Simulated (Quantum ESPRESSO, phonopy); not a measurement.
## NaH: optical frequency at Gamma without the LO-TO term against V/V0, fitted and tested on a withheld row

System: NaH, 1 Na and 1 H in the cell, space group Fm-3m. Cell as run: a = 3.319, b = 3.319, c = 3.319 Å, angles 60.0, 60.0, 60.0°, 2 atoms. From the study “Grüneisen parameters and expansion of NaH (Fm-3m)”.

Method: DFT LDA, scalar-relativistic, plane waves, GBRV ultrasoft pseudopotentials (Quantum ESPRESSO 7.5). Settings shared by all rows: cutoff 45 Ry.

The table, with one value held back:

| V/V0 | optical frequency at Gamma without the LO-TO term (cm⁻¹) |
| --- | --- |
| 0.97 | 594.75 |
| 0.985 | ? |
| 1 | 562.98 |
| 1.015 | 547.65 |
| 1.03 | 532.44 |
| 1.05 | 512.40 |

Fit the rows given and predict the optical frequency at Gamma without the LO-TO term at V/V0 = 0.985.

**Law.** A mode with a constant Grüneisen parameter γ obeys ln ω = const − γ ln V, a straight line in u = ln(V/1.015). In symbols, ln ω = c0 + c1 u, with optical frequency at Gamma without the LO-TO term in cm⁻¹.

**Fit.** Least squares on 5 rows: the means are -0.002333 for u and 6.3087 for ln ω; the sums about the means are Sxx = 0.00361546 and Sxy = -0.00678269. So c1 = Sxy/Sxx = -1.876 and c0 = 6.3087 − c1 × (-0.002333) = 6.30432.

```
 V/V0          u    ln ω  computed      fit  computed − fit
 0.97  -0.045348  6.3881    594.75  595.495          -0.745
    1  -0.014889  6.3332    562.98  562.422           0.558
1.015          0  6.3056    547.65  546.930           0.720
 1.03    0.01467  6.2775    532.44  532.083           0.357
 1.05   0.033902  6.2391    512.40  513.228          -0.828
```

The slope gives γ = −c1 = 1.88: the frequency falls as the cell expands.

**Prediction.** At V/V0 = 0.985, u = -0.030002, the fit gives ln ω = 6.3606, so the law predicts 578.596 cm⁻¹. The computed value is 578.81 cm⁻¹, 0.214 above the prediction (under 0.1 % of it). The row lies between fitted rows, so this is an interpolation.

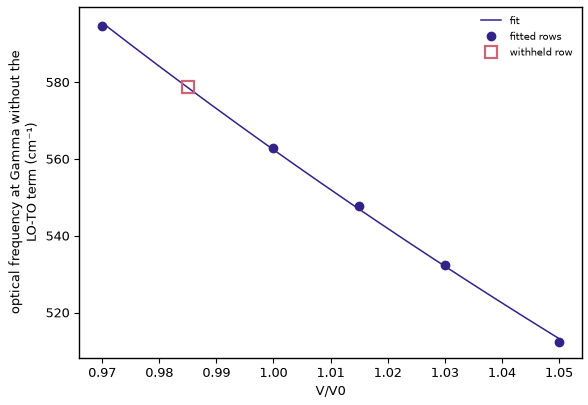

The rows, the fitted law and the withheld row.

Measured cost of this study's runs, whether or not they are used above (LDA, NaH, cutoff 45 Ry), on shared hosts:

| program | run | atoms | k-mesh | supercell | hardware | runs | wall time |
| --- | --- | --- | --- | --- | --- | --- | --- |
| Quantum ESPRESSO's pw.x | SCF | 2 | 6×6×6 | – | 8 MPI ranks of Intel Xeon at 2.70GHz | 1 | 2.2 s |
| Quantum ESPRESSO's pw.x | cell relaxation | 2 | 8×8×8 | – | 8 MPI ranks of Intel Xeon at 2.70GHz | 1 | 7.2 s |
| Quantum ESPRESSO's pw.x | SCF | 2 | 8×8×8 | – | 8 MPI ranks of Intel Xeon at 2.70GHz | 6 | 2.2 to 2.8 s each |
| Quantum ESPRESSO's ph.x | phonons by linear response | 2 | 8×8×8 | – | 8 MPI ranks of Intel Xeon at 2.70GHz | 6 | 13 to 18 s each |
| Quantum ESPRESSO's pw.x | SCF | 16 in the unit cell | 3×3×3 | 2×2×2 | 4 MPI ranks of Intel Xeon at 2.70GHz | 7 | 18 to 27 s each |

Each time is that of one step. Some steps read the files of earlier runs, which need not all be listed here.

[Logs are printed without paths, hosts, clocks, repeated set-up lines and the standing remarks that a program may print on its own settings, such as how far it seeks lower states.]

[Hosts, paths, dates, database ids (printed as entryN), source tags and the programs' standing remarks are cut or masked in the printed files.]

[A step with changed settings may run another functional than the one named; its input shows which.]
